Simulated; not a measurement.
# C₂H₆OSSi: single points with varied inputs

How do the results and run time of C₂H₆OSSi respond when the settings are drawn wide?

Computed with an electronic-structure code, Gaussian basis. Level: the settings change from run to run.

## Step 1: The relaxed structure

The structure was relaxed beforehand with PBE0-D4 in a triple-zeta def2 set.

SMILES `C=C(S)O[SiH3]`, 11 atoms, charge 0, spin multiplicity 1.

Atoms are counted from 1 here; the program's logs count them from 0.

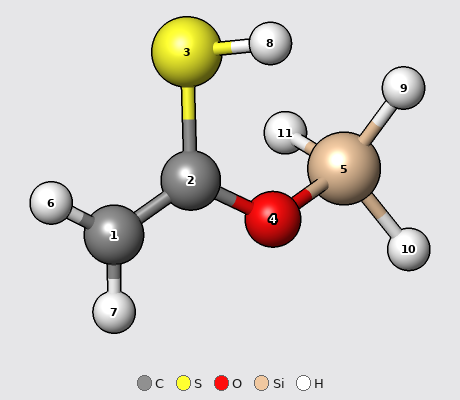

The geometry (carbon grey, sulfur yellow, oxygen red, silicon light orange, hydrogen white); atoms are numbered from 1 in the order of the file.

## Step 2: LC-wPBE/aug-cc-pVTZ

Options: atoms shaken by 0.08 Å.

Contents of in.yaml:

```yaml
crystal:
  periodic: [false, false, false]
  atoms:
    - {symbol: C, position_ang: [-0.713126, 1.762480, 0.748665]}
    - {symbol: C, position_ang: [-0.356516, 0.855716, -0.039788]}
    - {symbol: S, position_ang: [-0.868229, 0.534244, -1.737639]}
    - {symbol: O, position_ang: [0.559862, -0.116003, 0.601429]}
    - {symbol: Si, position_ang: [0.692834, -1.651378, -0.045486]}
    - {symbol: H, position_ang: [-1.483818, 2.556449, 0.393816]}
    - {symbol: H, position_ang: [-0.424963, 1.752127, 1.862914]}
    - {symbol: H, position_ang: [0.267660, 0.530041, -2.199228]}
    - {symbol: H, position_ang: [1.140056, -1.963179, -1.150503]}
    - {symbol: H, position_ang: [1.583448, -2.180009, 1.160365]}
    - {symbol: H, position_ang: [-0.741530, -2.279726, 0.191302]}
basis:
  gaussian: {orbitals: aug-cc-pVTZ}
hamiltonian: {xc: {name: LC-wPBE}}
output: {forces: true}
```

Launch:

```sh
> dft run in.yaml --threads 4 --pin off --events-out ev --progress --plain --max-ram 10444MiB
```

The log of the run (excerpt; [...] marks lines left out):

```text
Functional definition: LC-wPBE
  name "LC-wPBE"
  cite "Vydrov & Scuseria, J. Chem. Phys. 125, 234109 (2006) doi:10.1063/1.2409292"
  cite "Heyd & Scuseria, J. Chem. Phys. 120, 7274 (2004) doi:10.1063/1.1668634"
  cite "Ernzerhof & Perdew, J. Chem. Phys. 109, 3313 (1998) doi:10.1063/1.476928"
  cite "Perdew, Burke & Ernzerhof, Phys. Rev. Lett. 77, 3865 (1996) doi:10.1103/PhysRevLett.77.3865"
  parent pbe
[...]
1668 factors; their error is unknown
830 factors; integrals over basis functions are off by at most 3.8e-5 eV
[...]
mean field -22923.66158123 eV, -842.4290248942 hartree, gradient 6.4e-5 eV, S^2 0.000000; 0 other end points of the search recorded, 0 dependent functions left out
[...]
reference -22923.66158124 eV, -842.4290248946 hartree; 28, 28 occupied and 348, 348 virtual orbitals, 1668 factors
Total energy: -22923.66158124 eV, -842.4290248946 hartree
Atom 0 at    -0.713126     1.762480     0.748665 Å, force    -3.415620     5.198092     3.424335 eV/Å
Atom 1 at    -0.356516     0.855716    -0.039788 Å, force     3.253565    -5.208296    -1.186273 eV/Å
Atom 2 at    -0.868229     0.534244    -1.737639 Å, force    -3.531994     0.182875     2.722337 eV/Å
Atom 3 at     0.559862    -0.116003     0.601429 Å, force    -1.357866     1.735770    -2.845455 eV/Å
Atom 4 at     0.692834    -1.651378    -0.045486 Å, force    -3.895045     0.372683    10.333328 eV/Å
Atom 5 at    -1.483818     2.556449     0.393816 Å, force     1.678314    -1.393690     0.756630 eV/Å
Atom 6 at    -0.424963     1.752127     1.862914 Å, force    -0.382726     0.024550    -2.147944 eV/Å
Atom 7 at     0.267660     0.530041    -2.199228 Å, force     3.919535     0.081290    -1.631265 eV/Å
Atom 8 at     1.140056    -1.963179    -1.150503 Å, force     3.039247    -1.479685    -7.386223 eV/Å
Atom 9 at     1.583448    -2.180009     1.160365 Å, force    -0.619742     0.130843    -1.485661 eV/Å
Atom 10 at    -0.741530    -2.279726     0.191302 Å, force     1.312334     0.355568    -0.553810 eV/Å
Dipole moment:     0.024028     0.168587    -0.311292 e Å
```

It took 10 s on 4 threads of Arm Neoverse V1, shared host; peak memory 1.4 GiB.

Largest force 11.049 eV/Å, dipole 1.70 D.

## Step 3: PBE0-DH/def2-TZVPD

This run has charge -1, multiplicity 2.

Contents of in.yaml:

```yaml
crystal:
  periodic: [false, false, false]
  atoms:
    - {symbol: C, position_ang: [-0.809253, 1.790250, 0.775019]}
    - {symbol: C, position_ang: [-0.289880, 0.821368, 0.029964]}
    - {symbol: S, position_ang: [-0.816980, 0.579277, -1.643511]}
    - {symbol: O, position_ang: [0.605620, -0.058427, 0.525624]}
    - {symbol: Si, position_ang: [0.706346, -1.677775, 0.145825]}
    - {symbol: H, position_ang: [-1.464467, 2.527351, 0.336091]}
    - {symbol: H, position_ang: [-0.570490, 1.849869, 1.829350]}
    - {symbol: H, position_ang: [0.414860, 0.541673, -2.184421]}
    - {symbol: H, position_ang: [1.288675, -1.888336, -1.202156]}
    - {symbol: H, position_ang: [1.625518, -2.216274, 1.173559]}
    - {symbol: H, position_ang: [-0.624450, -2.325976, 0.235156]}
basis:
  gaussian: {orbitals: def2-TZVPD}
total_charge: -1
magnetization: {spin_polarized: true, initial_magnetization: 1}
hamiltonian: {xc: {name: PBE0-DH}}
output: {forces: true}
```

Same command.

The log of the run (excerpt; [...] marks lines left out):

```text
Functional definition: PBE0-DH
  name "PBE0-DH"
  cite "Brémond & Adamo, J. Chem. Phys. 135, 024106 (2011) doi:10.1063/1.3604569"
  cite "Perdew, Burke & Ernzerhof, Phys. Rev. Lett. 77, 3865 (1996) doi:10.1103/PhysRevLett.77.3865"
[...]
1713 factors; integrals over basis functions are off by at most 8.6e-4 eV
[...]
a density is far from that of the atoms, so the factors are made again for it
1780 factors; integrals over basis functions are off by at most 8.6e-4 eV
[...]
mean field -22916.62937536 eV, -842.1705960952 hartree, gradient 3.1e-6 eV, S^2 0.750270; 11 other end points of the search recorded, 0 dependent functions left out
13 core orbitals not correlated: weight in the atoms' cores, before any rotation towards them, 1.000 or more for the frozen orbitals, at most 0.000 for the correlated occupied ones
[...]
Atom 1 at    -0.289880     0.821368     0.029964 Å, force    -0.362072    -0.375572    -0.266403 eV/Å
Atom 2 at    -0.816980     0.579277    -1.643511 Å, force    -0.081974    -0.016297     0.375090 eV/Å
Atom 3 at     0.605620    -0.058427     0.525624 Å, force    -0.034606    -0.049763     0.098355 eV/Å
Atom 4 at     0.706346    -1.677775     0.145825 Å, force    -0.005091     0.406885    -0.292754 eV/Å
Atom 5 at    -1.464467     2.527351     0.336091 Å, force     0.064728    -0.106358     0.029977 eV/Å
Atom 6 at    -0.570490     1.849869     1.829350 Å, force     0.031735     0.009477    -0.042637 eV/Å
Atom 7 at     0.414860     0.541673    -2.184421 Å, force     0.362565    -0.011285    -0.315151 eV/Å
Atom 8 at     1.288675    -1.888336    -1.202156 Å, force    -0.023713    -0.030300     0.096784 eV/Å
Atom 9 at     1.625518    -2.216274     1.173559 Å, force    -0.010057    -0.012723     0.044162 eV/Å
Atom 10 at    -0.624450    -2.325976     0.235156 Å, force    -0.013705    -0.012827     0.070440 eV/Å
Dipole moment:     0.024136    -0.264991     2.016041 e Å
```

Run time: 2.7 min. Hardware: 4 threads of Arm Neoverse V1, shared host; peak memory 1.4 GiB.

Largest force 0.586 eV/Å, ⟨S²⟩ 0.750.

## Step 4: B3LYP5/def2-SVPD

in.yaml: that of step 3 with these lines changed.

```diff
@@ -15,6 +15,4 @@
 basis:
-  gaussian: {orbitals: def2-TZVPD}
-total_charge: -1
-magnetization: {spin_polarized: true, initial_magnetization: 1}
-hamiltonian: {xc: {name: PBE0-DH}}
+  gaussian: {orbitals: def2-SVPD}
+hamiltonian: {xc: {name: B3LYP5}}
 output: {forces: true}
```

The command is unchanged.

The log of the run (excerpt; [...] marks lines left out):

```text
Functional definition: B3LYP5
  name "B3LYP5"
  cite "Stephens, Devlin, Chabalowski & Frisch, J. Phys. Chem. 98, 11623 (1994) doi:10.1021/j100096a001"
  cite "Becke, Phys. Rev. A 38, 3098 (1988) doi:10.1103/PhysRevA.38.3098"
  cite "Lee, Yang & Parr, Phys. Rev. B 37, 785 (1988) doi:10.1103/PhysRevB.37.785"
  cite "Vosko, Wilk & Nusair, Can. J. Phys. 58, 1200 (1980) doi:10.1139/p80-159"
[...]
1419 factors; their error is unknown
[...]
mean field -22918.50227640 eV, -842.2394239389 hartree, gradient 7.4e-5 eV, S^2 0.000000; 0 other end points of the search recorded, 0 dependent functions left out
[...]
reference -22918.50258026 eV, -842.2394351054 hartree; 28, 28 occupied and 134, 134 virtual orbitals, 1419 factors
Total energy: -22918.50258026 eV, -842.2394351054 hartree
Atom 0 at    -0.809253     1.790250     0.775019 Å, force    -0.168481     0.325584     0.239441 eV/Å
Atom 1 at    -0.289880     0.821368     0.029964 Å, force     0.155406    -0.048061     0.107001 eV/Å
Atom 2 at    -0.816980     0.579277    -1.643511 Å, force    -0.390084    -0.032827    -0.491451 eV/Å
Atom 3 at     0.605620    -0.058427     0.525624 Å, force     0.088688     0.637094     0.211282 eV/Å
Atom 4 at     0.706346    -1.677775     0.145825 Å, force     0.201092    -1.043286    -0.082236 eV/Å
Atom 5 at    -1.464467     2.527351     0.336091 Å, force    -0.178176     0.208455    -0.078610 eV/Å
Atom 6 at    -0.570490     1.849869     1.829350 Å, force     0.053193     0.034050     0.271437 eV/Å
Atom 7 at     0.414860     0.541673    -2.184421 Å, force     0.230209     0.001701    -0.169915 eV/Å
Atom 8 at     1.288675    -1.888336    -1.202156 Å, force     0.029561    -0.007274    -0.067898 eV/Å
Atom 9 at     1.625518    -2.216274     1.173559 Å, force     0.053994    -0.048784     0.055541 eV/Å
Atom 10 at    -0.624450    -2.325976     0.235156 Å, force    -0.075400    -0.026652     0.005407 eV/Å
Dipole moment:     0.076118    -0.077086    -0.047917 e Å
```

Run time: 3.5 s. Hardware: 4 threads of Arm Neoverse V1, shared host; peak memory 0.43 GiB.

Largest force 1.066 eV/Å, dipole 0.57 D.

## Step 5: B97M-V/cc-pVDZ

Set apart from the defaults: multiplicity 3, atoms shaken by 0.03 Å, high accuracy.

Contents of in.yaml:

```yaml
crystal:
  periodic: [false, false, false]
  atoms:
    - {symbol: C, position_ang: [-0.823781, 1.805092, 0.809208]}
    - {symbol: C, position_ang: [-0.300737, 0.809209, 0.028158]}
    - {symbol: S, position_ang: [-0.851448, 0.617391, -1.641018]}
    - {symbol: O, position_ang: [0.633347, -0.047633, 0.493436]}
    - {symbol: Si, position_ang: [0.696037, -1.711187, 0.108331]}
    - {symbol: H, position_ang: [-1.487843, 2.533164, 0.377782]}
    - {symbol: H, position_ang: [-0.554031, 1.878754, 1.855854]}
    - {symbol: H, position_ang: [0.442290, 0.538325, -2.181387]}
    - {symbol: H, position_ang: [1.307914, -1.888302, -1.245157]}
    - {symbol: H, position_ang: [1.586363, -2.188724, 1.158489]}
    - {symbol: H, position_ang: [-0.594527, -2.296151, 0.247521]}
basis:
  gaussian: {orbitals: cc-pVDZ}
magnetization: {spin_polarized: true, initial_magnetization: 2}
hamiltonian: {xc: {name: B97M-V}}
accuracy: high
output: {forces: true}
```

The command is unchanged.

The log of the run (excerpt; [...] marks lines left out):

```text
Functional definition: B97M-V
  name "B97M-V"
  cite "Mardirossian & Head-Gordon, J. Chem. Phys. 142, 074111 (2015) doi:10.1063/1.4907719"
  cite "Becke, J. Chem. Phys. 107, 8554 (1997) doi:10.1063/1.475007"
  cite "Vydrov & Van Voorhis, J. Chem. Phys. 133, 244103 (2010) doi:10.1063/1.3521275"
  # Of w^i u^j: cxij and so on, Table III.
[...]
  gx(w, u) = cx00 + cx01*u + cx02*u^2 + (cx10 + cx11*u)*w
  gss(w, u) = css00 + css02*u^2 + css10*w + (css32*w^3 + css42*w^4)*u^2
  gos(w, u) = cos00 + cos01*u + cos03*u^3 + cos10*w + cos32*w^3*u^2
[...]
      + integral(e_c_pw_mod_opposite_spin*gos(b97_w_opposite, b97_u_opposite)) + vv10(b, c)
2595 factors; integrals over basis functions are off by at most 4.0e-9 eV
[...]
mean field -22922.51421918 eV, -842.3868601166 hartree, gradient 9.3e-8 eV, S^2 2.008207; 2 other end points of the search recorded, 0 dependent functions left out
[...]
Atom 1 at    -0.300737     0.809209     0.028158 Å, force     1.468768    -4.450307    -4.986234 eV/Å
Atom 2 at    -0.851448     0.617391    -1.641018 Å, force     0.871619    -0.042212     0.717077 eV/Å
Atom 3 at     0.633347    -0.047633     0.493436 Å, force    -0.228078     0.429253     0.527091 eV/Å
Atom 4 at     0.696037    -1.711187     0.108331 Å, force     1.116500     0.709819    -0.356925 eV/Å
Atom 5 at    -1.487843     2.533164     0.377782 Å, force    -0.199225     0.167034    -0.010319 eV/Å
Atom 6 at    -0.554031     1.878754     1.855854 Å, force     0.067926     0.098188     0.026628 eV/Å
Atom 7 at     0.442290     0.538325    -2.181387 Å, force    -0.313883     0.046002    -0.237772 eV/Å
Atom 8 at     1.307914    -1.888302    -1.245157 Å, force    -0.120505    -0.131444     0.066680 eV/Å
Atom 9 at     1.586363    -2.188724     1.158489 Å, force     0.453032    -0.335242     0.324630 eV/Å
Atom 10 at    -0.594527    -2.296151     0.247521 Å, force    -1.278608    -0.556012    -0.038839 eV/Å
Dipole moment:     0.043779    -0.146967     0.043166 e Å
```

It took 56 s on 4 threads of Arm Neoverse V1, shared host; peak memory 1.1 GiB.

Largest force 6.843 eV/Å, dipole 0.77 D, ⟨S²⟩ 2.008.

(Part 1 of 2 ends here.)
